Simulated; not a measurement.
**Run report: Si, geometry relaxation (part 1 of 4)**

Si (slab, 5 atoms in the cell), computed with DFT LDA, scalar-relativistic, plane waves, PAW, PAW set soft_1, spin-polarised.

The structure derives from an entry of the Crystallography Open Database. The input holds or restrains some coordinates. Forces given for the steps count only the free coordinates. Figures and captions count atoms from 1; the log counts them from 0 in places.

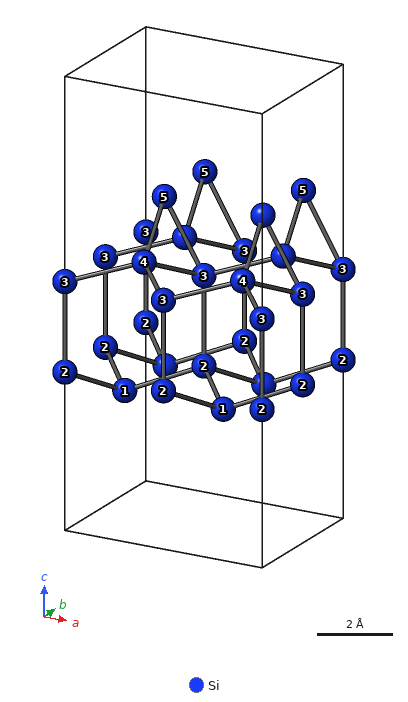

Fig. 1: The input geometry (ball-and-stick view of the 2 × 2 repeat of the cell, with the vacuum cut short, seen slightly off an axis; atoms are numbered from 1 in the order of the input). An atom can appear more than once, as a periodic image.

Summary:

```tsv
quantity	value
outcome	converged under the restraints of the input
electrons treated	20
free energy	−3039.6070 eV
work function, top face	4.88 eV
work function, bottom face	5.19 eV
Fermi energy	−0.492 eV
gap on the k-point mesh	none (metallic)
net moment of the cell	0.00 μB
integrated absolute moment	0.00 μB
final volume	244.82 Å³
work function (upper face)	4.88 eV
largest force (length of the vector) at the end, held atoms and coordinates included	1.216 eV/Å
hardware	1 thread of Arm Neoverse V1, 24 GiB of memory available, shared host
wall time	3.3 min
peak memory	0.48 GiB
```

Remarks:

The electronic state found may not be the lowest one. The program warns: a screening estimate came out negative during mixing; the PAW datasets were made with another functional; some starting moments were not kept.

Input:
```yaml
crystal:
  lattice:
    - [3.8195065206, 0.0, 0.0]
    - [-1.9097532603, 3.3077896768, 0.0]
    - [0.0, 0.0, 19.3772904594]
  atoms:
    - { symbol: Si, position: [0.3333333333, 0.6666666667, 0.2064272096] }
    - { symbol: Si, position: [0.0, 0.0, 0.2466626339] }
    - { symbol: Si, position: [0.0, 0.0, 0.3734220759] }
    - { symbol: Si, position: [0.6666666667, 0.3333333333, 0.4065217723] }
    - { symbol: Si, position: [0.6666666667, 0.8333333333, 0.4811428243], spin: 2.0 }
basis:
  ecutwfc: 420
kpoints:
  mp_grid: { grid: [9, 9, 1] }
hamiltonian:
  xc: lda
  pseudopotentials: { kind: paw, paw: { folder: soft_1 } }
scf:
  occupations: { method: gaussian, width: 0.05 }
output:
  forces: true
  eigenvalues: true
  populations: true
magnetization:
  spin_polarized: true
relax:
  adjacent_minimum: "off"
  f_tol: 0.025
  max_steps: 16
  constraints: [{ sites: [0, 1, 2, 3] }, { sites: [4], fix: xy }]
efield:
  axis: 3
  dipole_correction: true
  ramp_width: 0.04
```

Launch command:
```bash
dft run input.yaml --threads 1 --pin off --max-ram 3072MiB --backend cpu --events-out ev --progress --plain --runs-dir out
```

Output:
```
Warning: [file] the record states the generating functional pbe (its physics header spells it `PBE`), which answers neither for hamiltonian.xc's functional nor for the lda family's — results may be inconsistent (PPs are generated against a specific XC)
Engine: dft, aarch64-unknown-linux-gnu
Pseudopotentials: kind: paw
Pseudopotential: Si, paw, valence charge 4, recommended cutoff 420 eV (normal), [file]
Functional definition: SPW92
  exchange = slater_x
  correlation = pw_c
Crystal: 5 atoms, lattice volume = 244.815 Å³
Basis set: ecut = 420 eV, 4793 PW (Γ)
Bands: 16, of which v1, the nominal top of the filled ones, is band 10 counted from 1 (9 counted from 0)
Symmetry: 2 space group operations
k-points: 25 of 81 (time reversal used)
Non-local potential: Si, projectors of the file, l = 0: 2, l = 1: 2, l = 2: 1
PAW form: soft (Blöchl's): semilocal exchange-correlation on the pseudo side does not see the compensation charge
PAW frozen core: Si, regenerated for the run's functional, and the local potential with it (the file was generated under x = pbe(κ = 0.804, μ = 0.2195149727645171), c = pbe(β = 0.06672455060314922))
PAW one-centre angular grid: Si, 110 points (default); XC on 64 Gauss nodes
Initial density: superposition of atomic densities (neutral atoms: chi_scale 0, normalization atom)
Starting moments: Σ|m| = 2 μB on 1 of 5 sites
Initial wavefunctions: pseudopotential atomic-orbital guess
Functional: x = slater, c = lda
SCF iter   1: F=—  HF=-3039.822467 eV  |F-HF|=—  |Δ(HF+E_count)|=         —  Δρ=1.60e-2 (↑1.60e-2 ↓1.53e-2)  dr2=3.63e0  dr2_m=1.90e-1  M=0.722 μB ∫|m|=0.789 μB  β_m=0.30  ethr=3.10e-3  p=-0.000 e·Å  D=-5.99e-9 V/Å  ΔV_dip=0.00 eV  dr2_dipole=1.14e-2  V_vac-E_F(+/−)=6.55/6.55 eV  ⟨swp⟩=11.6  Hψ=7707  notcnv=0
efield: sawtooth ramp at fractional position 0.8238 (placed from the atoms, in the widest stretch of the axis that holds none; the zero of the levels goes with the place), width 0.0400; the density the first Hamiltonian is built on has a dipole p = -0.000 e·Å; the dipole correction subtracts the counter field D = -5.99e-9 V/Å, which shifts the + side's vacuum level by +0.00 eV against the − side's; the planar-averaged density in the ramp window peaks in size at 1.7e-7 e/Å³
preconditioner: auto → LDOS  [metal: Δε(μ)=0.027 eV  Ē_g=7.815 eV  σ=0.050 eV  W_gap=0.29  n_scr=10 (ndim 8)  ℏωp=10.6 eV  f_vac=0.491  D(μ)=5.52/eV (n_scr^D=42)]
spin=Collinear: LDOS preconditioning applied to the charge; magnetization (m = ρ↑ − ρ↓) channel mixes plain (no charge-response kernel on spin).
SCF iter   2: F=—  HF=-3039.565645 eV  |F-HF|=—  |Δ(HF+E_count)|=   2.57e-1  Δρ=1.17e-2 (↑1.17e-2 ↓1.10e-2)  dr2=2.01e0  dr2_m=1.22e-1  M=0.524 μB ∫|m|=0.661 μB  β_m=0.30  ethr=3.10e-3  p=0.012 e·Å  D=9.05e-3 V/Å  ΔV_dip=-0.18 eV  dr2_dipole=5.29e-8  V_vac-E_F(+/−)=6.16/6.33 eV  ⟨swp⟩=1.9  Hψ=1284  notcnv=0  defer=23  κ⁻¹=1.0e0(r=1)
SCF iter   3: F=—  HF=-3039.344747 eV  |F-HF|=—  |Δ(HF+E_count)|=   2.21e-1  Δρ=7.31e-3 (↑7.31e-3 ↓6.17e-3)  dr2=4.44e-1  dr2_m=7.76e-2  M=0.406 μB ∫|m|=0.522 μB  β_m=0.30  ethr=3.10e-3  p=0.034 e·Å  D=2.49e-2 V/Å  ΔV_dip=-0.48 eV  dr2_dipole=1.64e-2  V_vac-E_F(+/−)=5.28/5.76 eV  ⟨swp⟩=3.3  Hψ=1624  notcnv=0  defer=23  κ⁻¹=6.7e-3(r=2)
SCF iter   4: F=—  HF=-3039.363655 eV  |F-HF|=—  |Δ(HF+E_count)|=   1.89e-2  Δρ=5.39e-3 (↑5.39e-3 ↓4.50e-3)  dr2=1.03e-1  dr2_m=4.88e-2  M=0.307 μB ∫|m|=0.417 μB  β_m=0.30  ethr=2.22e-3  p=0.026 e·Å  D=1.93e-2 V/Å  ΔV_dip=-0.37 eV  dr2_dipole=1.19e-4  V_vac-E_F(+/−)=5.06/5.43 eV  ⟨swp⟩=3.0  Hψ=1519  notcnv=0  defer=68  κ⁻¹=1.9e-3(r=3)
SCF iter   5: F=—  HF=-3039.394894 eV  |F-HF|=—  |Δ(HF+E_count)|=   3.12e-2  Δρ=4.46e-3 (↑4.46e-3 ↓3.71e-3)  dr2=2.59e-2  dr2_m=3.22e-2  M=0.212 μB ∫|m|=0.334 μB  β_m=0.30  ethr=5.13e-4  p=0.028 e·Å  D=2.10e-2 V/Å  ΔV_dip=-0.41 eV  dr2_dipole=3.55e-5  V_vac-E_F(+/−)=4.88/5.28 eV  ⟨swp⟩=3.3  Hψ=1436  notcnv=0  defer=69  κ⁻¹=1.8e-3(r=4)
SCF iter   6: F=—  HF=-3039.418756 eV  |F-HF|=—  |Δ(HF+E_count)|=   2.39e-2  Δρ=3.18e-3 (↑3.18e-3 ↓2.81e-3)  dr2=4.99e-3  dr2_m=1.97e-2  M=0.163 μB ∫|m|=0.291 μB  β_m=0.30  ethr=1.30e-4  p=0.023 e·Å  D=1.67e-2 V/Å  ΔV_dip=-0.32 eV  dr2_dipole=4.14e-6  V_vac-E_F(+/−)=4.91/5.24 eV  ⟨swp⟩=2.2  Hψ=1087  notcnv=0  defer=69  κ⁻¹=2.7e-4(r=5)
SCF iter   7: F=—  HF=-3039.435030 eV  |F-HF|=—  |Δ(HF+E_count)|=   1.63e-2  Δρ=2.37e-3 (↑2.37e-3 ↓2.25e-3)  dr2=8.87e-4  dr2_m=1.19e-2  M=0.129 μB ∫|m|=0.259 μB  β_m=0.30  ethr=2.49e-5  p=0.018 e·Å  D=1.35e-2 V/Å  ΔV_dip=-0.26 eV  dr2_dipole=1.72e-5  V_vac-E_F(+/−)=4.92/5.18 eV  ⟨swp⟩=2.1  Hψ=1175  notcnv=0  defer=69  κ⁻¹=9.1e-5(r=6)
SCF iter   8: F=—  HF=-3039.445466 eV  |F-HF|=—  |Δ(HF+E_count)|=   1.04e-2  Δρ=1.82e-3 (↑1.82e-3 ↓1.78e-3)  dr2=1.07e-4  dr2_m=7.28e-3  M=0.099 μB ∫|m|=0.232 μB  β_m=0.41  ethr=4.44e-6  p=0.016 e·Å  D=1.22e-2 V/Å  ΔV_dip=-0.24 eV  dr2_dipole=3.30e-5  V_vac-E_F(+/−)=4.95/5.19 eV  ⟨swp⟩=2.5  Hψ=1251  notcnv=0  defer=69
Mixer restart at iter 8: flushing history
spin-set hold released at iteration 8 (site moments contracting): the magnetisation degrees of freedom join the quasi-Newton model from the next iteration; the mixer history was flushed
SCF iter   9: F=—  HF=-3039.453898 eV  |F-HF|=—  |Δ(HF+E_count)|=   8.43e-3  Δρ=1.31e-3 (↑1.31e-3 ↓1.26e-3)  dr2=4.44e-5  dr2_m=3.71e-3  M=0.063 μB ∫|m|=0.199 μB  β_m=0.65  ethr=5.34e-7  p=0.016 e·Å  D=1.19e-2 V/Å  ΔV_dip=-0.23 eV  dr2_dipole=3.75e-6  V_vac-E_F(+/−)=4.96/5.19 eV  ⟨swp⟩=3.4  Hψ=1611  notcnv=0  defer=69
density mixer auto → msr1: a metal under ldos (density of states about μ 1.04 of a free-electron gas's, 10 screened modes)
SCF iter  10: F=—  HF=-3039.463065 eV  |F-HF|=—  |Δ(HF+E_count)|=   9.17e-3  Δρ=1.64e-4 (↑1.60e-4 ↓1.64e-4)  dr2=3.53e-5  dr2_m=5.68e-5  M=-0.054 μB ∫|m|=0.106 μB  β_m=0.82  ethr=2.22e-7  p=0.015 e·Å  D=1.12e-2 V/Å  ΔV_dip=-0.22 eV  dr2_dipole=8.32e-6  V_vac-E_F(+/−)=4.97/5.18 eV  ⟨swp⟩=4.6  Hψ=2183  notcnv=0  defer=69
SCF iter  11: F=—  HF=-3039.463213 eV  |F-HF|=—  |Δ(HF+E_count)|=   1.48e-4  Δρ=6.10e-5 (↑4.96e-5 ↓6.10e-5)  dr2=3.94e-6  dr2_m=6.38e-6  M=-0.074 μB ∫|m|=0.100 μB  β_m=0.91  ethr=7.81e-8  p=0.015 e·Å  D=1.14e-2 V/Å  ΔV_dip=-0.22 eV  dr2_dipole=4.41e-7  V_vac-E_F(+/−)=4.96/5.18 eV  ⟨swp⟩=14.5  Hψ=6141  notcnv=0
SCF iter  12: F=—  HF=-3039.463227 eV  |F-HF|=—  |Δ(HF+E_count)|=   1.38e-5  Δρ=2.68e-5 (↑2.58e-5 ↓2.68e-5)  dr2=1.60e-6  dr2_m=1.40e-6  M=-0.078 μB ∫|m|=0.102 μB  β_m=0.96  ethr=1.97e-8  p=0.015 e·Å  D=1.13e-2 V/Å  ΔV_dip=-0.22 eV  dr2_dipole=4.03e-9  V_vac-E_F(+/−)=4.96/5.18 eV  ⟨swp⟩=7.1  Hψ=3878  notcnv=0
SCF iter  13: F=—  HF=-3039.463231 eV  |F-HF|=—  |Δ(HF+E_count)|=   4.14e-6  Δρ=1.65e-5 (↑1.53e-5 ↓1.65e-5)  dr2=1.34e-7  dr2_m=5.53e-7  M=-0.082 μB ∫|m|=0.104 μB  β_m=0.98  ethr=7.98e-9  p=0.015 e·Å  D=1.13e-2 V/Å  ΔV_dip=-0.22 eV  dr2_dipole=1.02e-8  V_vac-E_F(+/−)=4.96/5.18 eV  ⟨swp⟩=6.0  Hψ=3602  notcnv=0
SCF iter  14: F=—  HF=-3039.463234 eV  |F-HF|=—  |Δ(HF+E_count)|=   2.56e-6  Δρ=1.36e-5 (↑1.26e-5 ↓1.36e-5)  dr2=3.95e-8  dr2_m=3.83e-7  M=-0.085 μB ∫|m|=0.107 μB  β_m=0.99  ethr=6.69e-10  p=0.015 e·Å  D=1.13e-2 V/Å  ΔV_dip=-0.22 eV  dr2_dipole=5.52e-9  V_vac-E_F(+/−)=4.96/5.18 eV  ⟨swp⟩=5.3  Hψ=3023  notcnv=0
SCF iter  15: F=—  HF=-3039.463236 eV  |F-HF|=—  |Δ(HF+E_count)|=   2.01e-6  Δρ=1.23e-5 (↑1.21e-5 ↓1.23e-5)  dr2=1.47e-8  dr2_m=3.32e-7  M=-0.087 μB ∫|m|=0.110 μB  β_m=0.99  ethr=1.97e-10  p=0.015 e·Å  D=1.13e-2 V/Å  ΔV_dip=-0.22 eV  dr2_dipole=1.16e-12  V_vac-E_F(+/−)=4.96/5.18 eV  ⟨swp⟩=5.2  Hψ=3018  notcnv=0
SCF iter  16: F=—  HF=-3039.463241 eV  |F-HF|=—  |Δ(HF+E_count)|=   5.45e-6  Δρ=9.19e-6 (↑8.35e-6 ↓9.19e-6)  dr2=3.69e-8  dr2_m=1.71e-7  M=-0.094 μB ∫|m|=0.118 μB  β_m=0.29  ethr=7.36e-11  p=0.015 e·Å  D=1.13e-2 V/Å  ΔV_dip=-0.22 eV  dr2_dipole=9.49e-9  V_vac-E_F(+/−)=4.96/5.18 eV  ⟨swp⟩=7.3  Hψ=3834  notcnv=0
SCF iter  17: F=—  HF=-3039.463244 eV  |F-HF|=—  |Δ(HF+E_count)|=   2.39e-6  Δρ=5.73e-6 (↑5.53e-6 ↓5.73e-6)  dr2=2.78e-9  dr2_m=7.07e-8  M=-0.098 μB ∫|m|=0.124 μB  β_m=0.73  ethr=7.36e-11  p=0.015 e·Å  D=1.13e-2 V/Å  ΔV_dip=-0.22 eV  dr2_dipole=6.97e-10  V_vac-E_F(+/−)=4.96/5.18 eV  ⟨swp⟩=6.1  Hψ=3684  notcnv=0
SCF iter  18: F=—  HF=-3039.463245 eV  |F-HF|=—  |Δ(HF+E_count)|=   1.35e-6  Δρ=2.44e-6 (↑2.44e-6 ↓2.13e-6)  dr2=1.12e-8  dr2_m=1.13e-8  M=-0.106 μB ∫|m|=0.135 μB  β_m=0.87  ethr=1.39e-11  p=0.015 e·Å  D=1.13e-2 V/Å  ΔV_dip=-0.22 eV  dr2_dipole=4.45e-9  V_vac-E_F(+/−)=4.96/5.18 eV  ⟨swp⟩=7.8  Hψ=3962  notcnv=0
iter 19 did not close the SCF: its close was put off for the exchange–correlation potential of the local minority spin (scf_convergence_deferred on its scf_iter line)
SCF iter  19: F=-3039.463245 eV  HF=-3039.463245 eV  |F-HF|=1.73e-11  |Δ(HF+E_count)|=   1.72e-7  Δρ=6.14e-7 (↑5.47e-7 ↓6.14e-7)  dr2=1.40e-9  dr2_m=6.70e-10  M=-0.103 μB ∫|m|=0.132 μB  β_m=0.84  ethr=1.39e-11  p=0.015 e·Å  D=1.13e-2 V/Å  ΔV_dip=-0.22 eV  dr2_dipole=2.70e-10  V_vac-E_F(+/−)=4.96/5.18 eV  ⟨swp⟩=5.6  Hψ=3294  notcnv=0
SCF iter  20: F=-3039.463245 eV  HF=-3039.463245 eV  |F-HF|=7.32e-11  |Δ(HF+E_count)|=   9.20e-9  Δρ=1.94e-7 (↑1.94e-7 ↓1.78e-7)  dr2=8.69e-11  dr2_m=6.84e-11  M=-0.104 μB ∫|m|=0.132 μB  ethr=7.01e-12  p=0.015 e·Å  D=1.13e-2 V/Å  ΔV_dip=-0.22 eV  dr2_dipole=7.38e-12  V_vac-E_F(+/−)=4.96/5.18 eV  ⟨swp⟩=1.0  Hψ=2713  notcnv=0
SCF 1 converged in 20 iterations: F = -3039.463245 eV  dr2 = 8.69e-11
  greatest PAW one-centre occupation: 0.718 electrons in one spin orbital (limit 2), on the Si atom at site 4 (counted from 0), in its partial waves of l = 0
relax step   1: F+E_penalty+E_count = -3039.46324534 eV  Δ(F+E_penalty+E_count) = +0.000e0 eV  max|allowed force component| = 1.272e0 eV/Å  Δτ_max = 0.0000 Å  (20 SCF iters, dr2 threshold 1.56e-5 eV, accepted)
Initial density: handed on by an earlier stage of this run
Starting moments: Σ|m| = 2 μB on 1 of 5 sites; this step starts from the density that it was given
Initial wavefunctions: those handed on with the density
iter 1 solved again at ethr=5.77e-4 eV; its pass at ethr=3.10e-3 eV (dr2=1.15e-1 eV) is discarded
```
